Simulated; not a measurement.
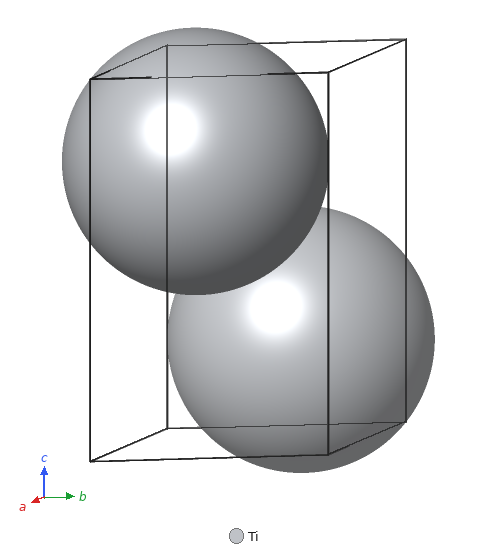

Space-filling model, viewed slightly off an axis. The parallelepiped is the conventional unit cell.

Q: How many atoms make up the cell?

A: 2 (titanium), counting shared atoms by their share.

Q: Which Bravais lattice does it have?

A: Primitive hexagonal.

Q: Space group?

A: P6_3/mmc (No. 194), with Ti on 2c.

Q: To which structure type does it belong?

A: Hexagonal close-packed (Mg type).

Provenance: a structure as deposited in the Crystallography Open Database. The cell was then strained or its atoms displaced on purpose. The atoms were relaxed in a fixed cell with DFT, PBE, plane-wave PAW, scalar-relativistic, frozen cores.

The run behind this (2 atoms in its input) took 5.1 s of wall time on one thread of Intel Xeon 6975P-C (Granite Rapids), with a peak memory of 0.46 GiB. The host was shared, so the time is rough. The program was a development build.
